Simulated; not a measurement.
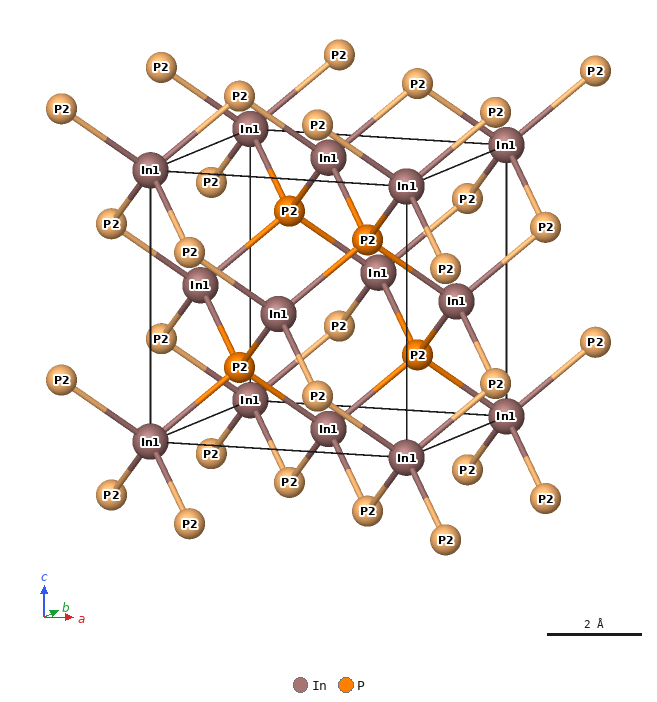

Fig. 1: The structure (ball-and-stick view of the cell 4 times as large as that of the calculation, set on its symmetry axes, seen slightly off an axis; neighbours outside the cell are drawn fainter; atoms are numbered from 1 in the order of the input).

Single-point calculation, with input and output: InP

System: InP (2 atoms in the cell).
Method: DFT, r2SCAN, plane waves, PAW, no spin polarisation.

The structure derives from an entry of the Crystallography Open Database. Figures and captions count atoms from 1; the log counts them from 0 in places.

The input
```yaml
crystal:
  lattice:
    - [0.0, 2.9305005221, 2.9305005221]
    - [2.9305005221, 0.0, 2.9305005221]
    - [2.9305005221, 2.9305005221, 0.0]
  atoms:
    - { symbol: In, position: [0.0, 0.0, 0.0] }
    - { symbol: P, position: [0.75, 0.75, 0.75] }
basis:
  ecutwfc: 500
  ecutrho_ratio: 9
kpoints:
  mp_grid: { grid: [10, 10, 10] }
hamiltonian:
  xc: r2scan
scf:
  occupations: { method: gaussian, width: 0.05 }
output:
  forces: true
  stress: true
  write_density: true
  write_potential: true
  elf: true
  volumetric_format: npy
```

Machine: 4 threads of Intel Xeon @ 2.50GHz (Skylake/Cascade Lake), 189 GiB of memory available, shared host.

Run as:
```bash
dft run input.yaml --threads 4 --pin off --max-ram 9216MiB --backend cpu --events-out ev --progress --plain --runs-dir out
```

Log
```
Engine: dft, x86_64-unknown-linux-gnu
Pseudopotentials: kind: paw
Pseudopotential: In, paw, valence charge 13, recommended cutoff 500 eV (meta_gga), In.paw
Pseudopotential: P, paw, valence charge 5, recommended cutoff 500 eV (meta_gga), P.paw
Functional definition: r2SCAN
  parameter k0 = 0.174
  parameter k1 = 0.065
  parameter a1 = 4.9479
  exchange = r2scan_x(k0 = k0, k1 = k1, a1 = a1)
  correlation = r2scan_c
Crystal: 2 atoms, lattice volume = 50.333 Å³
Basis set: ecut = 500 eV, 1243 PW (Γ), exchange–correlation on 192×192×192 points (64 copies of the dense FFT grid, shifted against one another)
Bands: 13, of which v1, the nominal top of the filled ones, is band 9 counted from 1 (8 counted from 0)
Symmetry: 24 space group operations
Space group: F-43m (ITA 216), of the structure as read, at distance tolerance 3.7e-5 Å
k-points: 47 of 1000 (time reversal used)
Non-local potential: In, projectors of the file, l = 0: 2, l = 1: 2, l = 2: 2, l = 3: 2
Non-local potential: P, projectors of the file, l = 0: 2, l = 1: 2, l = 2: 2
PAW form: soft (Blöchl's): semilocal exchange-correlation on the pseudo side does not see the compensation charge
PAW frozen core: In, regenerated for the run's functional (the file was generated under x = pbe(κ = 0.804, μ = 0.2195149727645171), c = pbe(β = 0.06672455060314922))
PAW frozen core: P, regenerated for the run's functional (the file was generated under x = pbe(κ = 0.804, μ = 0.2195149727645171), c = pbe(β = 0.06672455060314922))
PAW one-centre angular grid: In, 590 points (default); XC on 289 of its mesh's 2783 points in the sphere
PAW one-centre angular grid: P, 302 points (default); XC on 160 Gauss nodes
Initial density: superposition of atomic densities (neutral atoms: chi_scale 0, normalization atom), corrected by the library's trained network
Initial wavefunctions: pseudopotential atomic-orbital guess
Functional: x = r2scan, c = r2scan; τ floored in thin density (d = 2e-4 eV/Å³)
SCF iter   1: F=—  HF=-6371.725529 eV  |F-HF|=—  |Δ(HF+E_count)|=         —  Δρ=6.88e-3  dr2=1.84e-2  dr2_τ=1.12e-2  ethr=1.77e-3  ⟨swp⟩=6.1  Hψ=4155  notcnv=0
preconditioner: auto → none  [insulator: Δε(μ)=1.105 eV  Ē_g=15.565 eV  σ=0.050 eV  W_gap=1.00  n_scr=14 (ndim 8)  ℏωp=22.2 eV  f_vac=0.020  D(μ)=0.00/eV (n_scr^D=0)  ε∞_Penn≈3.0]
SCF iter   2: F=—  HF=-6371.733207 eV  |F-HF|=—  |Δ(HF+E_count)|=   7.68e-3  Δρ=1.83e-3  dr2=1.95e-3  dr2_τ=1.14e-4  ethr=1.02e-4  ⟨swp⟩=2.3  Hψ=1621  notcnv=0
SCF iter   3: F=—  HF=-6371.733190 eV  |F-HF|=—  |Δ(HF+E_count)|=   1.76e-5  Δρ=1.09e-3  dr2=3.55e-4  dr2_τ=1.07e-5  ethr=1.08e-5  ⟨swp⟩=3.0  Hψ=1054  notcnv=0
SCF iter   4: F=—  HF=-6371.733284 eV  |F-HF|=—  |Δ(HF+E_count)|=   9.46e-5  Δρ=3.75e-4  dr2=4.27e-5  dr2_τ=8.14e-7  ethr=1.97e-6  ⟨swp⟩=1.7  Hψ=702  notcnv=0
SCF iter   5: F=—  HF=-6371.733290 eV  |F-HF|=—  |Δ(HF+E_count)|=   5.96e-6  Δρ=5.41e-5  dr2=8.68e-7  dr2_τ=2.80e-8  ethr=2.37e-7  ⟨swp⟩=2.3  Hψ=1019  notcnv=0
SCF iter   6: F=-6371.733291 eV  HF=-6371.733291 eV  |F-HF|=1.22e-8  |Δ(HF+E_count)|=   3.17e-7  Δρ=9.20e-6  dr2=2.68e-8  dr2_τ=1.08e-9  ethr=5.56e-10  ⟨swp⟩=12.0  Hψ=4918  notcnv=0
SCF 1 converged in 6 iterations: F = -6371.733291 eV  dr2 = 2.68e-8
  greatest PAW one-centre occupation: 0.981 electrons in one spin orbital (limit 2), on the In atom at site 0 (counted from 0), in its partial waves of l = 2
```

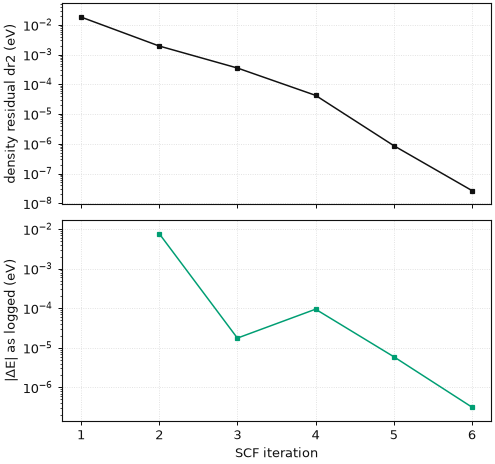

Fig. 2: Convergence of the self-consistent field: density residual dr2 and size of the energy change against the SCF iteration. The residual falls at every step.

```
SCF converged after 6 iterations
Free energy (F): -6371.733291 eV
Harris-Foulkes:  -6371.733291 eV  (|F-HF|=1.22e-8)
Internal energy: -6371.733291 eV  (E = F + TS)
E sigma→0 (E₀):  -6371.733291 eV
Fermi energy:    7.400893 eV
--- Per-component energies (eV) ---
  E_band       = -61.677651
  E_kinetic    = 313.433583
  E_local      = -1399.727324  (includes V_loc(G=0)·N_el)
  E_nonlocal   = 401.602367
  E_hartree    = 553.305165
  E_xc         = -259.121240
  E_vxc        = -171.403806  (∫ρ·V_xc dr)
  E_paw        = -4761.392477  (= ΣΔE_a)
  E_vpaw       = -322.416332  (= ΣTr[D̂ρ^β])
  E_aug_tail   = 0.000000  (compensation charges beyond the density's cutoff)
  E_vtau       = 10.226185  (kinetic-family band-sum trace: ∫τ·v_τ [+ j·A + Jᵃ·Aᵃ] dr)
  E_ewald      = -1220.708069
  E_core_change = 0.874704  (= ΣΔE_core)
  E_smearing   = -0.000000  (= −TS)
  E_closure    = 0.000000  (closes the sum)
  Σ components = -6371.733291   (vs F -6371.733291, Δ=0.00e0)
--- Forces (eV/Å), atoms counted from 1 ---
  atom   1  In    -0.00000000     0.00000000    -0.00000000
  atom   2  P      0.00000000    -0.00000000     0.00000000
  max |Σ_I F_I| component: 3.70e-17 eV/Å
--- Stress (GPa, compression-positive) ---
        1.687589       0.000000      -0.000000
        0.000000       1.687589       0.000000
       -0.000000       0.000000       1.687589
  P = ⅓ Tr σ = 1.6876 GPa (16.876 kbar)
--- Band table (eV; the first three rows and the last of 47) ---
  k-point 0: bands = ["-7.8878", "-7.8878", "-7.8878", "-7.7194", "-7.7194", "-5.1818", "6.8172", "6.8172", "6.8172", "7.9822", "11.2445", "11.2445", "11.2445"]
  k-point 1: bands = ["-7.9018", "-7.8825", "-7.8825", "-7.7193", "-7.7193", "-5.0607", "5.7133", "6.6896", "6.6896", "8.7022", "11.3210", "11.4387", "11.4387"]
  k-point 2: bands = ["-7.9367", "-7.8697", "-7.8697", "-7.7181", "-7.7181", "-4.7136", "4.1134", "6.3984", "6.3984", "9.0376", "11.8259", "11.8259", "12.0008"]
  k-point 46: bands = ["-8.0603", "-7.8161", "-7.7836", "-7.7444", "-7.7000", "-2.6285", "1.0871", "3.8148", "3.8645", "10.8973", "11.2245", "13.4326", "13.8240"]
```

File rho_z.tsv
```
# z_ang	rho[e/angstrom^3]
# format = dft-planar-average/11
# lattice	0.000000000	2.930500522	2.930500522
# lattice	2.930500522	0.000000000	2.930500522
# lattice	2.930500522	2.930500522	0.000000000
# sites	2
# site	49	0.000000000	0.000000000	0.000000000
# site	15	4.395750783	4.395750783	4.395750783
0.000000	8.967043e-1
0.086341	8.670221e-1
0.172681	8.128832e-1
0.259022	7.392441e-1
0.345363	6.527244e-1
0.431703	5.604180e-1
0.518044	4.689000e-1
0.604385	3.835696e-1
0.690726	3.083100e-1
0.777066	2.453814e-1
0.863407	1.954701e-1
0.949748	1.578928e-1
1.036088	1.309755e-1
1.122429	1.125657e-1
1.208770	1.005490e-1
1.295110	9.321154e-2
1.381451	8.937848e-2
1.467792	8.833570e-2
1.554133	8.964311e-2
1.640473	9.301315e-2
1.726814	9.828102e-2
1.813155	1.053700e-1
1.899495	1.142243e-1
1.985836	1.247303e-1
2.072177	1.366447e-1
2.158517	1.495550e-1
2.244858	1.628963e-1
2.331199	1.760379e-1
2.417540	1.884439e-1
2.503880	1.998598e-1
2.590221	2.104487e-1
2.676562	2.208182e-1
2.762902	2.318950e-1
2.849243	2.447122e-1
2.935584	2.603065e-1
3.021924	2.797984e-1
3.108265	3.045094e-1
3.194606	3.359631e-1
3.280947	3.756801e-1
3.367287	4.247641e-1
3.453628	4.834228e-1
3.539969	5.505843e-1
3.626309	6.236872e-1
3.712650	6.986612e-1
3.798991	7.700918e-1
3.885331	8.316277e-1
3.971672	8.767175e-1
4.058013	8.996508e-1
```

File v_z.tsv
```
# z_ang	v_es[eV]	v_tot[eV]
# format = dft-planar-average/11
# xc	r2scan
# density_cutoff_ev	4500
# datasets	In=:simpson_from_first_knot:soft:shift=0	P=:simpson_from_first_knot:soft:shift=0
# lattice	0.000000000	2.930500522	2.930500522
# lattice	2.930500522	0.000000000	2.930500522
# lattice	2.930500522	2.930500522	0.000000000
# sites	2
# site	49	0.000000000	0.000000000	0.000000000
# site	15	4.395750783	4.395750783	4.395750783
0.000000	-5.249255e-1	-1.336603e1
0.086341	-1.119948e-1	-1.269421e1
0.172681	3.061356e-1	-1.194849e1
0.259022	7.612476e-1	-1.111705e1
0.345363	1.272970e0	-1.017449e1
0.431703	1.849490e0	-9.101268e0
0.518044	2.494983e0	-7.919627e0
0.604385	3.207616e0	-6.598444e0
0.690726	3.978374e0	-5.183020e0
0.777066	4.791396e0	-3.759088e0
0.863407	5.623956e0	-2.350601e0
0.949748	6.446035e0	-1.054338e0
1.036088	7.221189e0	5.378094e-2
1.122429	7.910960e0	9.252419e-1
1.208770	8.484904e0	1.539471e0
1.295110	8.932911e0	2.059789e0
1.381451	9.269737e0	2.501104e0
1.467792	9.518200e0	2.721996e0
1.554133	9.686660e0	2.830930e0
1.640473	9.774141e0	2.886677e0
1.726814	9.777747e0	2.776521e0
1.813155	9.693751e0	2.539972e0
1.899495	9.518947e0	2.212522e0
1.985836	9.241035e0	1.729774e0
2.072177	8.835572e0	1.078386e0
2.158517	8.278448e0	2.517303e-1
2.244858	7.560722e0	-7.659314e-1
2.331199	6.695926e0	-1.935581e0
2.417540	5.718472e0	-3.179488e0
2.503880	4.675842e0	-4.478815e0
2.590221	3.618949e0	-5.834147e0
2.676562	2.593118e0	-7.155824e0
2.762902	1.632194e0	-8.397812e0
2.849243	7.486671e-1	-9.591184e0
2.935584	-7.082593e-2	-1.072108e1
3.021924	-8.399570e-1	-1.177919e1
3.108265	-1.552200e0	-1.278485e1
3.194606	-2.182035e0	-1.373509e1
3.280947	-2.695735e0	-1.456866e1
3.367287	-3.061843e0	-1.519922e1
3.453628	-3.258067e0	-1.565246e1
3.539969	-3.275372e0	-1.595079e1
3.626309	-3.120509e0	-1.602494e1
3.712650	-2.816871e0	-1.588994e1
3.798991	-2.402765e0	-1.559565e1
3.885331	-1.925802e0	-1.516469e1
3.971672	-1.433528e0	-1.463556e1
4.058013	-9.618093e-1	-1.402044e1
```

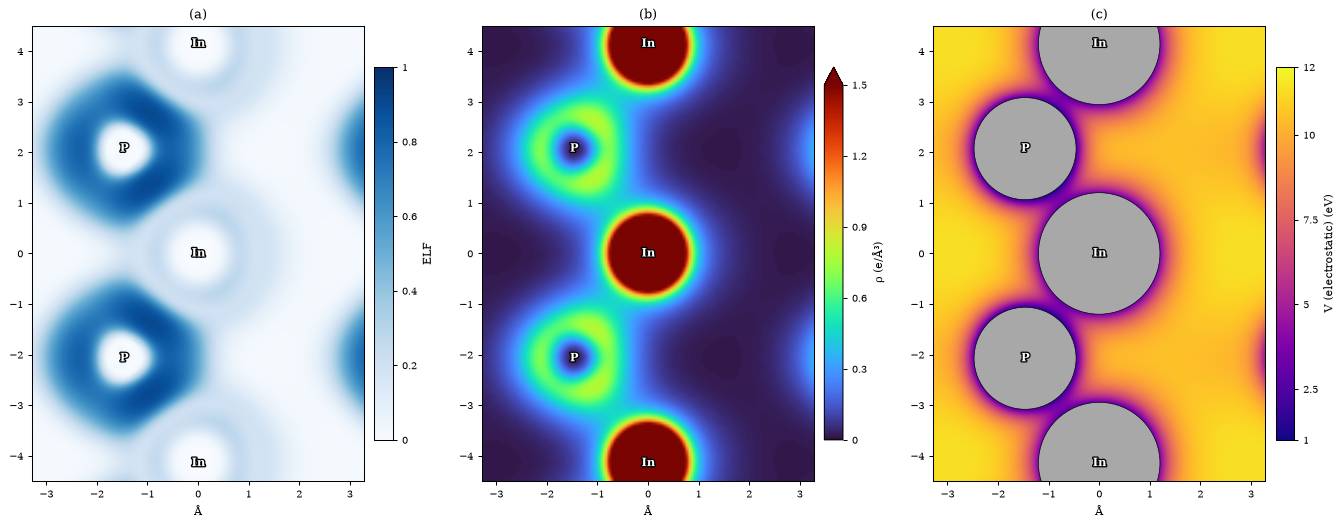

Fig. 3: (a) ELF; (b) valence electron density; (c) electrostatic potential energy of an electron on the (101) plane of the conventional cell. Grey discs, where drawn, cover atomic cores. In–P (2.54 Å): ρ at the midpoint is about 0.46 e/Å³; the ELF is about 0.55 at the midpoint. Away from the nuclei the density in this plane falls to 0.01 e/Å³ at its lowest. Outside the cores the potential energy rises away from the atoms and is highest about 2.5 Å from the nearest atoms; outside the discs it spans about 10 eV, and its zero is arbitrary. The fields are those of the smooth PAW valence density.

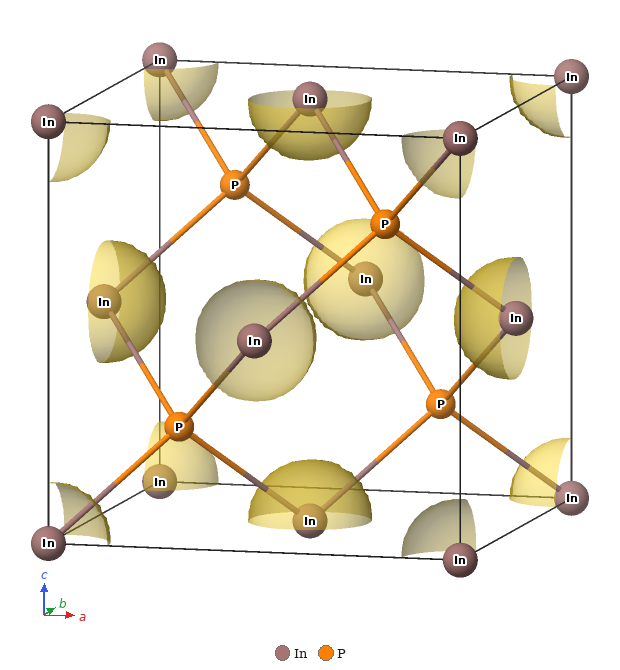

Fig. 4: Isosurface of the valence pseudo-density at 1 e/Å³ (yellow), seen slightly off an axis. Sticks mark near contacts. The outline is the cell set on symmetry axes. At this value the density breaks into separate islands; it holds about 45 % of the electrons treated as valence (semicore included). It is pinched off along the In–P (2.54 Å) contacts. On the grid the lowest density along these lines, outside the cores, is 0.45 e/Å³ (In–P, 2.54 Å).

Key numbers

| quantity | value |
| --- | --- |
| outcome | converged |
| space group (tolerance 0.01 Å) | F-43m (216) |
| electrons treated | 18 |
| free energy | −6371.7333 eV |
| Fermi energy | 7.401 eV |
| gap on the k-point mesh | 1.16 eV |
| pressure | 1.69 GPa |
| largest force (length of the vector) | under 0.001 eV/Å |
| wall time | 8.5 s (CPU time 27 s) |
| peak memory | 0.89 GiB |

Remarks

Settings chosen away from the usual ones: basis.ecutrho_ratio = 9.
